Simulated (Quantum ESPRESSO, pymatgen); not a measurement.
# How much do settings move the PBE cell of PbO2 (Plattnerite)?, part 2 of 2

A determination of PbO2 (Plattnerite) (doi:10.1107/S0567740880008813, 1980; from the Crystallography Open Database) has the symmetry P4_2/mnm by its coordinates and, in the standard setting, a = 4.9578 Å, c = 3.3878 Å; the temperature isn't stated. Of 2 other database entries left by a screen for date, conditions and known doubts (one for each paper, copies merged, outliers from papers on other subjects dropped), 2 agree within 0.3 % on the edges; their volumes differ by -0.1 to 0.0 %. The database also has entries of this formula in Pnma, Fm-3m and Pbcn, which weren't examined. The calculations give a static lattice, without the thermal and zero-point expansion that the measured cell holds, so a cell somewhat smaller than measured can be the better one. Before PBE is judged against this, how far do numerical settings move its result?

Plane-wave DFT relaxations.

So far. Step 3 (PBE, cutoff 735 eV): PBE, cutoff 735 eV: volume error +6.2 %, against +6.3 % for PBE; the edges move by 0.03 % at most. Step 4 (PBE, k-mesh 4×4×6): PBE, k-mesh 4×4×6: volume error +6.2 %, against +6.3 % for PBE; the edges move by 0.05 % at most.

### 5. PBE, cutoff 408 eV

Level of this step: DFT, PBE, plane waves, GBRV 1.5 ultrasoft potentials, scalar-relativistic, no spin, cell and ions relaxed at zero pressure, no thermal or zero-point expansion (Quantum ESPRESSO).

This run takes the base input with another plane-wave cutoff, for wavefunctions and density alike. Stress converges more slowly with the basis than energy does, so cells feel a low cutoff first.

The input, pw.in:

```
&control
  calculation = 'vc-relax'
  pseudo_dir = './'
  outdir = './tmp'
  disk_io = 'none'
  tstress = .true.
  tprnfor = .true.
  forc_conv_thr = 3.89e-04
  etot_conv_thr = 1.0e-4
  nstep = 60
/
&system
  ibrav = 0
  nat = 6
  ntyp = 2
  ecutwfc = 30
  ecutrho = 180
  occupations = 'smearing'
  smearing = 'fd'
  degauss = 0.00367
/
&electrons
  conv_thr = 3.0e-08
  mixing_beta = 0.4
  electron_maxstep = 120
/
&ions
/
&cell
  press_conv_thr = 0.15
/
ATOMIC_SPECIES
  Pb 207.200 pb_pbe_v1.uspp.F.UPF
  O 15.999 o_pbe_v1.2.uspp.F.UPF
CELL_PARAMETERS angstrom
  4.95770000 0.00000000 0.00000000
  0.00000000 4.95770000 0.00000000
  0.00000000 0.00000000 3.38790000
ATOMIC_POSITIONS crystal
  Pb 0.00000000 0.00000000 0.00000000
  Pb 0.50000000 0.50000000 0.50000000
  O 0.30720000 0.30720000 0.00000000
  O 0.19280000 0.80720000 0.50000000
  O 0.69280000 0.69280000 0.00000000
  O 0.80720000 0.19280000 0.50000000
K_POINTS automatic
  6 6 8 0 0 0
```

Command:

```
OMP_NUM_THREADS=1 mpirun -n 4 pw.x -nk 4 -in pw.in > pw.x.log
```

The program printed:

```text
[banner, memory and clock lines left out]
Program PWSCF v.7.5 starts

          URL

     Message from routine setup:
     using ibrav=0 with symmetry is DISCOURAGED, use correct ibrav instead

     G-vector sticks info

     bravais-lattice index     =            0
     lattice parameter (alat)  =       9.3687  a.u.
     unit-cell volume          =     561.9371 (a.u.)^3
     number of atoms/cell      =            6
[...]
Computing stress (Cartesian axis) and pressure

     negative rho (up, down):  3.064E-02 0.000E+00
          total   stress  (Ry/bohr**3)                   (kbar)     P=        1.46
[...]
0.00000000  -0.00000519   0.00000000            0.00       -0.76        0.00
   0.00000000   0.00000000   0.00004005            0.00        0.00        5.89

     Message from routine punch:
     Nothing written, as per user request (disk_io='none')

     [... timings left out ...]
[key lines of the parts left out:]
!    total energy              =    -457.24225838 Ry
the Fermi energy is     8.4695 ev
convergence has been achieved in  12 iterations
```

It took 71 s on 4 MPI ranks of Arm Neoverse V1, shared host; peak memory 0.34 GiB.

Conventional cell: a = 4.9447 Å (-0.27 %), c = 3.4188 Å (+0.91 %); volume 13.931 Å³ an atom.

PBE, cutoff 408 eV: volume error +0.4 %, against +6.3 % for PBE; the edges move by 2.55 % at most.

### 6. PBE, k-mesh 8×8×10

This run takes the base input with another k-mesh, to see whether the cell has converged in Brillouin-zone sampling.

Edit pw.in of step 5 so:

```diff
@@ -15,4 +15,4 @@
   ntyp = 2
-  ecutwfc = 30
-  ecutrho = 180
+  ecutwfc = 40
+  ecutrho = 240
   occupations = 'smearing'
@@ -46,2 +46,2 @@
 K_POINTS automatic
-  6 6 8 0 0 0
+  8 8 10 0 0 0
```

The program printed:

```text
[banner, memory and clock lines left out]
Program PWSCF v.7.5 starts

          URL

     Message from routine setup:
     using ibrav=0 with symmetry is DISCOURAGED, use correct ibrav instead

     G-vector sticks info

     bravais-lattice index     =            0
     lattice parameter (alat)  =       9.3687  a.u.
     unit-cell volume          =     561.9371 (a.u.)^3
     number of atoms/cell      =            6
[...]
Computing stress (Cartesian axis) and pressure

     negative rho (up, down):  3.365E-02 0.000E+00
          total   stress  (Ry/bohr**3)                   (kbar)     P=        1.23
[...]
0.00000000   0.00000931   0.00000000            0.00        1.37        0.00
   0.00000000   0.00000000   0.00000641            0.00        0.00        0.94

     Message from routine punch:
     Nothing written, as per user request (disk_io='none')

     [... timings left out ...]
[key lines of the parts left out:]
!    total energy              =    -457.28708700 Ry
the Fermi energy is     7.6072 ev
convergence has been achieved in  12 iterations
```

It took 5.1 min on 4 MPI ranks; peak memory 0.48 GiB; 21 min of CPU time.

Conventional cell: a = 5.0729 Å (+2.32 %), c = 3.4396 Å (+1.53 %); volume 14.753 Å³ an atom.

PBE, k-mesh 8×8×10: volume error +6.3 %, against +6.3 % for PBE; the edges move by 0.05 % at most.

### 7. Side by side

| run | Δa (%) | Δc (%) | c/a | ΔV (%) | largest atom shift from the start (Å) | wall time |
| --- | --- | --- | --- | --- | --- | --- |
| PBE | +2.34 | +1.48 | 0.6776 | +6.3 | 0.005 | 3 min |
| PBE, cutoff 735 eV | +2.34 | +1.45 | 0.6774 | +6.2 | 0.005 | 4.5 min |
| PBE, k-mesh 4×4×6 | +2.30 | +1.48 | 0.6779 | +6.2 | 0.005 | 86 s |
| PBE, cutoff 408 eV | -0.27 | +0.91 | 0.6914 | +0.4 | 0.002 | 71 s |
| PBE, k-mesh 8×8×10 | +2.32 | +1.53 | 0.6780 | +6.3 | 0.005 | 5.1 min |

The measured c/a is 0.6833. Shifts are changes of fractional coordinates times the final cell. Quantum ESPRESSO times are on 4 MPI ranks of Arm Neoverse V1, shared host.

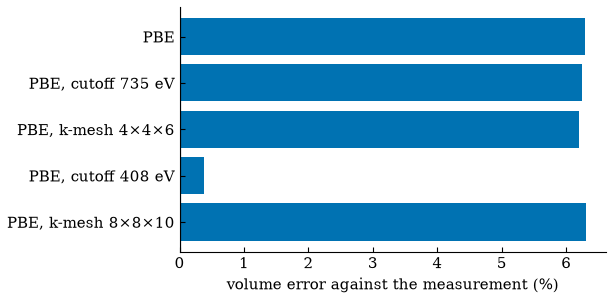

Volume error of each run; bars to the left are cells smaller than measured.

### 8. Summary of results

```json
{
  "measured volume": "13.879 Å³ an atom",
  "PBE, base settings": "14.752 Å³ an atom (+6.3 %)",
  "range over the runs of the table": "+0.4 to +6.3 %"
}
```

**Reading.** Among the runs of the table, settings move the PBE volume by 5.9 points at most (PBE, cutoff 408 eV) and single edges by 2.61 %, against a volume error of +6.3 % in the base run. A denser mesh and a higher cutoff move no edge by more than 0.05 %. Thermal and zero-point motion add to the measured volume, from a few tenths of a percent in stiff or open networks to a few percent in soft salts, soft metals and crystals of the lightest elements. A static lattice lacks it, so the fair target lies below the measured volume, by an amount that wasn't calculated. No run shown here has spin-orbit coupling, which can matter for elements this heavy. The series held 10 more runs that this account leaves out, of which 2 used unsound settings on purpose. Their results may lie outside the ranges given here.

[Logs are printed without paths, hosts, clocks, repeated set-up lines and the standing remarks that a program may print on its own settings, such as how far it seeks lower states.]

[Hosts, paths, dates, database ids (printed as entryN), source tags and the programs' standing remarks are cut or masked in the printed files.]

[Quantum ESPRESSO's closing line is left out.]
